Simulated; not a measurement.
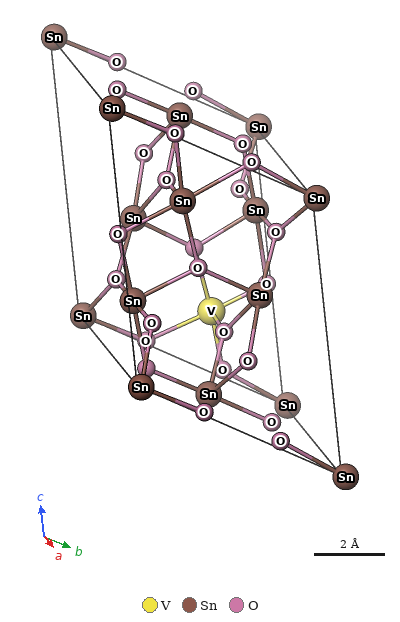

*The input geometry (ball-and-stick view of the cell of the calculation, seen slightly off an axis). An atom can appear more than once, as a periodic image.*

Near neighbours in the periodic cell (some may lie outside the picture): V has 6 O at 1.77 to 2.24 Å; Sn has 6 O at 2.06 to 2.28 Å; O has 2 Sn at 2.06 to 2.28 Å and 1 V at 1.77 to 2.24 Å; O has 3 Sn at 2.07 to 2.12 Å.

## VSn₇O₁₆ (charge +1): single-point calculation (part 1 of 2)

- system: VSn₇O₁₆ (defect cell, 24 atoms in the cell, total charge +1)
- method: DFT, LDA, plane waves, PAW, spin-polarised

The structure derives from a Materials Project entry. Figures and captions count atoms from 1; the log counts them from 0 in places.

### The input
```yaml
crystal:
  lattice:
    - [4.8271903452, -4.8271903452, 0.0]
    - [4.8271903452, 4.8271903452, 0.0]
    - [-4.8271903452, 0.0, 6.4763045089]
  atoms:
    - { symbol: V, position: [0.1058011522, 0.652564908, 0.2491357278], spin: 2.0 }
    - { symbol: Sn, position: [0.3760017299, 0.8640005964, 0.74881469] }
    - { symbol: Sn, position: [0.6271822946, 0.1208480495, 0.2491419877] }
    - { symbol: Sn, position: [0.8763278745, 0.3642816117, 0.7494651912] }
    - { symbol: Sn, position: [0.4943142662, 0.4937731448, -0.0009156071] }
    - { symbol: Sn, position: [0.7443734311, 0.7438086984, 0.49918033] }
    - { symbol: Sn, position: [0.0051904237, 0.0196753717, 0.0034076426] }
    - { symbol: Sn, position: [0.2509363825, 0.2654168987, 0.4948685602] }
    - { symbol: O, position: [0.8403046585, 0.6246678524, 0.2491470647] }
    - { symbol: O, position: [0.0689103973, 0.8735204926, 0.7498996936] }
    - { symbol: O, position: [0.3218311981, 0.1261652062, 0.2491375522] }
    - { symbol: O, position: [0.5681500071, 0.3727140525, 0.7483805544] }
    - { symbol: O, position: [0.4331264906, 0.6219253672, 0.2491307446] }
    - { symbol: O, position: [0.685278503, 0.8769858035, 0.7541444202] }
    - { symbol: O, position: [0.9333634584, 0.128118653, 0.2491459044] }
    - { symbol: O, position: [0.1802707777, 0.3719126541, 0.7441194246] }
    - { symbol: O, position: [0.0120868459, 0.328118751, 0.0147868931] }
    - { symbol: O, position: [0.246459454, 0.5624989469, 0.4835420126] }
    - { symbol: O, position: [0.5047713912, 0.8005219683, 0.0003222274] }
    - { symbol: O, position: [0.7535719747, 0.0493205811, 0.4979329496] }
    - { symbol: O, position: [0.0182360402, 0.7013685942, 0.0325331059] }
    - { symbol: O, position: [0.2348514162, 0.917951695, 0.4657231934] }
    - { symbol: O, position: [0.5009520629, 0.1864978352, -0.0049274894] }
    - { symbol: O, position: [0.7550076873, 0.4405605985, 0.5032295417] }
  host:
    lattice:
      - [4.8271903452, 0.0, 0.0]
      - [0.0, 4.8271903452, 0.0]
      - [0.0, 0.0, 3.2381522545]
    atoms:
      - { symbol: Sn, position: [0.5, 0.5, 0.5] }
      - { symbol: Sn, position: [0.0, 0.0, 0.0] }
      - { symbol: O, position: [0.1934234766, 0.8065765234, 0.5] }
      - { symbol: O, position: [0.8065765234, 0.1934234766, 0.5] }
      - { symbol: O, position: [0.3065765234, 0.3065765234, 0.0] }
      - { symbol: O, position: [0.6934234766, 0.6934234766, 0.0] }
total_charge: 1
basis:
  ecutwfc: 420
  xc_grid: 2
kpoints:
  mp_grid: { grid: [3, 3, 3], shift: [0.0, 0.0, 0.0] }
hamiltonian:
  xc: lda
scf:
  occupations: { method: gaussian, width: 0.01 }
output:
  forces: true
  eigenvalues: true
magnetization:
  spin_polarized: true
```

Run on 4 threads of Arm Neoverse V1, 24 GiB of memory available, shared host.

Command:
```bash
dft run input.yaml --threads 4 --pin off --max-ram 10240MiB --backend cpu --events-out ev --progress --plain --runs-dir out
```

### What the program printed
```
Engine: dft, aarch64-unknown-linux-gnu
Pseudopotentials: kind: paw
Pseudopotential: V, paw, valence charge 13, recommended cutoff 420 eV (normal), V.paw
Pseudopotential: Sn, paw, valence charge 14, recommended cutoff 420 eV (normal), Sn.paw
Pseudopotential: O, paw, valence charge 6, recommended cutoff 420 eV (normal), O.paw
Functional definition: SPW92
  exchange = slater_x
  correlation = pw_c
Crystal: 24 atoms, lattice volume = 301.819 Å³
Basis set: ecut = 420 eV, 5921 PW (Γ), exchange–correlation on 96×96×108 points (8 copies of the dense FFT grid, shifted against one another)
Bands: 128, of which v1, the nominal top of the filled ones, is band 103 counted from 1 (102 counted from 0)
Symmetry: 1 space group operations
Space group: P1 (ITA 1), of the structure as read, at distance tolerance 6.7e-5 Å
Magnetic group: BNS 1.1 (UNI 1), of the structure as read, at distance tolerance 6.7e-5 Å
k-points: 14 of 27 (time reversal used)
Non-local potential: V, projectors of the file, l = 0: 3, l = 1: 2, l = 2: 3, l = 3: 1
Non-local potential: Sn, projectors of the file, l = 0: 2, l = 1: 2, l = 2: 2, l = 3: 2
Non-local potential: O, projectors of the file, l = 0: 2, l = 1: 2, l = 2: 1
PAW form: soft (Blöchl's): semilocal exchange-correlation on the pseudo side does not see the compensation charge
PAW frozen core: V, regenerated for the run's functional, and the local potential with it (the file was generated under x = pbe(κ = 0.804, μ = 0.2195149727645171), c = pbe(β = 0.06672455060314922))
PAW frozen core: Sn, regenerated for the run's functional, and the local potential with it (the file was generated under x = pbe(κ = 0.804, μ = 0.2195149727645171), c = pbe(β = 0.06672455060314922))
PAW frozen core: O, regenerated for the run's functional, and the local potential with it (the file was generated under x = pbe(κ = 0.804, μ = 0.2195149727645171), c = pbe(β = 0.06672455060314922))
PAW one-centre angular grid: V, 590 points (default); XC on 64 Gauss nodes
PAW one-centre angular grid: Sn, 590 points (default); XC on 64 Gauss nodes
PAW one-centre angular grid: O, 110 points (default); XC on 64 Gauss nodes
Initial density: superposition of atomic densities (chi_scale 0.1, normalization cell, long waves kept (reshape's long-wave potential 0.02 eV rms))
Starting moments: Σ|m| = 2 μB on 1 of 24 sites
Initial wavefunctions: pseudopotential atomic-orbital guess
Functional: x = slater, c = lda
SCF iter   1: F=—  HF=-52917.427091 eV  |F-HF|=—  |Δ(HF+E_count)|=         —  Δρ=4.94e-2 (↑4.94e-2 ↓4.83e-2)  dr2=1.28e1  dr2_m=2.52e0  M=0.000 μB ∫|m|=0.152 μB  β_m=0.30  ethr=3.10e-3  ⟨swp⟩=5.0  Hψ=12955  notcnv=0  defer=142
Mixer restart at iter 1: flushing history
preconditioner: auto → Resta (q_TF=auto, 2.560 Å⁻¹)  ε∞=3.8  [insulator: Δε(μ)=1.354 eV  Ē_g=17.902 eV  σ=0.010 eV  W_gap=1.00  n_scr=84 (ndim 8)  ℏωp=30.1 eV  f_vac=0.000  D(μ)=0.00/eV (n_scr^D=0)  ε∞_Penn≈3.8]
spin=Collinear: Resta preconditioning applied to the charge; magnetization (m = ρ↑ − ρ↓) channel mixes plain (no charge-response kernel on spin).
SCF iter   2: F=—  HF=-52914.164037 eV  |F-HF|=—  |Δ(HF+E_count)|=    3.26e0  Δρ=3.42e-2 (↑3.22e-2 ↓3.42e-2)  dr2=5.29e0  dr2_m=1.24e0  M=0.000 μB ∫|m|=0.139 μB  β_m=0.56  ethr=3.10e-3  ⟨swp⟩=2.0  Hψ=4297  notcnv=0  defer=547
SCF iter   3: F=—  HF=-52912.036996 eV  |F-HF|=—  |Δ(HF+E_count)|=    2.13e0  Δρ=8.50e-3 (↑8.50e-3 ↓6.32e-3)  dr2=4.64e-1  dr2_m=4.49e-2  M=0.000 μB ∫|m|=0.047 μB  β_m=0.57  ethr=2.57e-3  ⟨swp⟩=2.0  Hψ=6151  notcnv=0  defer=547
SCF iter   4: F=—  HF=-52911.883356 eV  |F-HF|=—  |Δ(HF+E_count)|=   1.54e-1  Δρ=2.35e-3 (↑2.35e-3 ↓2.30e-3)  dr2=5.96e-2  dr2_m=3.10e-4  M=0.000 μB ∫|m|=0.021 μB  β_m=0.62  ethr=2.25e-4  ⟨swp⟩=2.4  Hψ=6966  notcnv=0  defer=548
SCF iter   5: F=—  HF=-52911.882609 eV  |F-HF|=—  |Δ(HF+E_count)|=   7.46e-4  Δρ=1.61e-3 (↑1.57e-3 ↓1.61e-3)  dr2=3.05e-2  dr2_m=5.96e-5  M=0.000 μB ∫|m|=0.011 μB  β_m=0.59  ethr=2.89e-5  ⟨swp⟩=2.1  Hψ=5480  notcnv=0  defer=550
SCF iter   6: F=—  HF=-52911.879297 eV  |F-HF|=—  |Δ(HF+E_count)|=   3.31e-3  Δρ=5.99e-4 (↑5.97e-4 ↓5.99e-4)  dr2=4.26e-3  dr2_m=1.74e-5  M=0.000 μB ∫|m|=0.005 μB  β_m=0.65  ethr=1.48e-5  ⟨swp⟩=2.0  Hψ=4001  notcnv=0  defer=550
SCF iter   7: F=—  HF=-52911.879502 eV  |F-HF|=—  |Δ(HF+E_count)|=   2.05e-4  Δρ=3.02e-4 (↑2.87e-4 ↓3.02e-4)  dr2=1.02e-3  dr2_m=2.02e-6  M=0.000 μB ∫|m|=0.002 μB  β_m=0.57  ethr=2.07e-6  ⟨swp⟩=2.0  Hψ=6618  notcnv=0  defer=550
SCF iter   8: F=—  HF=-52911.879336 eV  |F-HF|=—  |Δ(HF+E_count)|=   1.66e-4  Δρ=8.47e-5 (↑7.90e-5 ↓8.47e-5)  dr2=7.75e-5  dr2_m=1.96e-7  M=0.000 μB ∫|m|=0.000 μB  β_m=0.58  ethr=4.96e-7  ⟨swp⟩=2.0  Hψ=4522  notcnv=0  defer=550
SCF iter   9: F=—  HF=-52911.879358 eV  |F-HF|=—  |Δ(HF+E_count)|=   2.13e-5  Δρ=4.09e-5 (↑4.09e-5 ↓3.90e-5)  dr2=2.00e-5  dr2_m=5.00e-8  M=0.000 μB ∫|m|=0.000 μB  β_m=0.73  ethr=3.76e-8  ⟨swp⟩=2.0  Hψ=6526  notcnv=0  defer=550
SCF iter  10: F=—  HF=-52911.879365 eV  |F-HF|=—  |Δ(HF+E_count)|=   7.21e-6  Δρ=2.94e-5 (↑2.93e-5 ↓2.94e-5)  dr2=1.08e-5  dr2_m=4.82e-9  M=0.000 μB ∫|m|=0.000 μB  β_m=0.67  ethr=9.70e-9  ⟨swp⟩=2.0  Hψ=5094  notcnv=0  defer=550
SCF iter  11: F=—  HF=-52911.879364 eV  |F-HF|=—  |Δ(HF+E_count)|=   7.43e-7  Δρ=6.55e-6 (↑6.30e-6 ↓6.55e-6)  dr2=4.46e-7  dr2_m=6.83e-10  M=0.000 μB ∫|m|=0.000 μB  β_m=0.69  ethr=5.24e-9  ⟨swp⟩=2.0  Hψ=5006  notcnv=0  defer=550
SCF iter  12: F=—  HF=-52911.879364 eV  |F-HF|=—  |Δ(HF+E_count)|=   2.80e-9  Δρ=3.44e-6 (↑3.35e-6 ↓3.44e-6)  dr2=1.36e-7  dr2_m=1.31e-10  M=0.000 μB ∫|m|=0.000 μB  β_m=0.73  ethr=2.16e-10  ⟨swp⟩=2.0  Hψ=5189  notcnv=0  defer=550
SCF iter  13: F=—  HF=-52911.879364 eV  |F-HF|=—  |Δ(HF+E_count)|=   4.47e-8  Δρ=1.84e-6 (↑1.84e-6 ↓1.81e-6)  dr2=4.52e-8  dr2_m=3.69e-11  M=0.000 μB ∫|m|=0.000 μB  β_m=0.75  ethr=6.61e-11  ⟨swp⟩=2.0  Hψ=6440  notcnv=0  defer=550
SCF iter  14: F=-52911.879364 eV  HF=-52911.879364 eV  |F-HF|=5.79e-8  |Δ(HF+E_count)|=   5.55e-9  Δρ=2.10e-6 (↑2.10e-6 ↓2.10e-6)  dr2=6.35e-8  dr2_m=7.01e-12  M=0.000 μB ∫|m|=0.000 μB  ethr=2.19e-11  ⟨swp⟩=10.2  Hψ=17800  notcnv=0
SCF 1 converged in 14 iterations: F = -52911.879364 eV  dr2 = 6.35e-8
  greatest PAW one-centre occupation: 1.000 electrons in one spin orbital (limit 2), on the V atom at site 0 (counted from 0), in its partial waves of l = 0
```

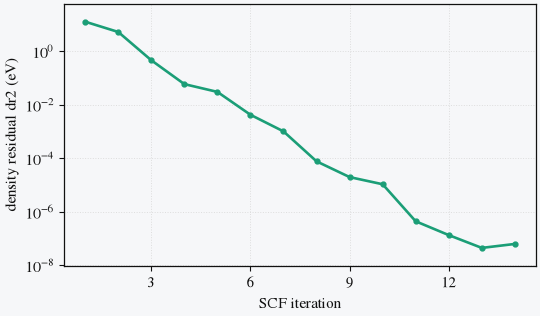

*Convergence of the self-consistent field: density residual dr2 against the SCF iteration.*

The residual falls almost steadily, with no more than small rises.

```
WARN: the starting moments were not kept: the SCF closed with an absolute magnetisation of 2.5e-6 μB, where they sum to 2 μB in size (1 site). That is at most 0.1 of that sum. Measured as dr2_m measures the in/out step, that magnetisation stands 9.2e-13 eV from none, at or under the dr2_threshold of 1.0e-7 eV: it is no larger than a step whose dr2_m would equal this threshold. The system may hold no moment; this SCF shows only that its start led to no more than that. To try another start: raise the starting moments (crystal.atoms[].spin, magnetization.per_species, magnetization.initial_magnetization, or on a non-collinear deck that types none of these the spinor_matrix: blocks that start its atoms; where the total moment is fixed, keep their sum and leave initial_magnetization as it is; typed ones take the place of any that the run laid by itself, positive ones on a crystal's lanthanoids without a Hubbard term where scf.initial_density.shell_occupations: [] is typed) or, if the notice of its spin-set hold's release reads "site moments contracting" or "site moments show no strong build", lengthen the hold (scf.mixing.spin_hold: { on: { confirm: 4 } }). Each may lead to a state that holds a moment. A second SCF, from the converged charge density, with the starting moments and any scf.initial_density.shell_occupations laid on it anew, would have followed, and was not run: the deck does not ask for one (magnetization.retry_lost_moments is false, the default). To let it run, set magnetization.retry_lost_moments: true and run the deck again, where that key's refused combinations let it; where memory then withholds it, that run's warning says so.
SCF converged after 14 iterations
Magnetization: 0.0000 μB (103.0000 up, 103.0000 down)
Absolute magnetization: 0.0000 μB (∫|ρ↑−ρ↓|, with the PAW one-centre terms)
Spin contamination: 0.0000 ħ² per cell (⟨S²⟩ above its minimum at these occupations)
Per-site moments (μB) at R_I (Å): [(-3.4532717365816805e-7, 0.7306841140710599), (-1.3932958390006602e-8, 0.8534710694896616), (-3.4142925897558138e-9, 0.8599943423556676), (-1.4044964988898237e-8, 0.8535146823157951), (-1.459443935565147e-8, 0.8492683813763184), (-1.4585826020568823e-8, 0.8492950070496255), (-1.3993048550680179e-8, 0.853104562079291), (-1.399261420909332e-8, 0.8530755995896813), (3.6895034855361763e-7, 0.751772842864735), (4.287798534641064e-9, 0.8656430606299448), (8.504563786974136e-9, 0.8548606879952161), (5.347588601279952e-9, 0.8656333517150302), (1.046679398723914e-7, 0.8492683813763184), (-1.2215473293257087e-9, 0.8603735368375959), (9.597908927004425e-9, 0.8562776979597875), (-1.2278363852020284e-9, 0.86034412326688), (1.8192458247878932e-7, 0.853104562079291), (1.8207996503722803e-7, 0.8530755995896813), (-1.5732974577779273e-8, 0.8575995966948249), (-1.4967973283226046e-8, 0.8575855603193024), (1.8769381370083379e-7, 0.7307319604669503), (1.8635358696361915e-7, 0.7306841140710599), (-8.56857610417031e-9, 0.860051295166705), (-8.173404416096562e-9, 0.8600592257251618)]
Free energy (F): -52911.879364 eV
Harris-Foulkes:  -52911.879364 eV  (|F-HF|=5.79e-8)
Internal energy: -52911.879364 eV  (E = F + TS)
E sigma→0 (E₀):  -52911.879364 eV
Fermi energy:    8.488471 eV
--- Per-component energies (eV) ---
  E_band       = -933.106931
  E_kinetic    = 4410.198871
  E_local      = -12491.680570  (includes V_loc(G=0)·N_el)
  E_nonlocal   = 571.921398
  E_hartree    = 6126.283945
  E_xc         = -3899.922656
  E_vxc        = -2298.921582  (∫ρ·V_xc dr)
  E_paw        = -31445.809417  (= ΣΔE_a)
  E_vpaw       = -3377.225896  (= ΣTr[D̂ρ^β])
  E_aug_tail   = 0.039889  (compensation charges beyond the density's cutoff)
  E_ewald      = -16187.782006
  E_core_change = 4.871181  (= ΣΔE_core)
  E_smearing   = -0.000000  (= −TS)
  E_closure    = -0.000000  (closes the sum)
  E_deformation_potential = 16.700490  (in the stress; not in F)
  Σ components = -52911.879364   (vs F -52911.879364, Δ=0.00e0)
```

The run behind this (24 atoms in its input) took 77 s of wall time on 4 threads of Arm Neoverse V1. The machine was shared with other jobs. The program was a development build.
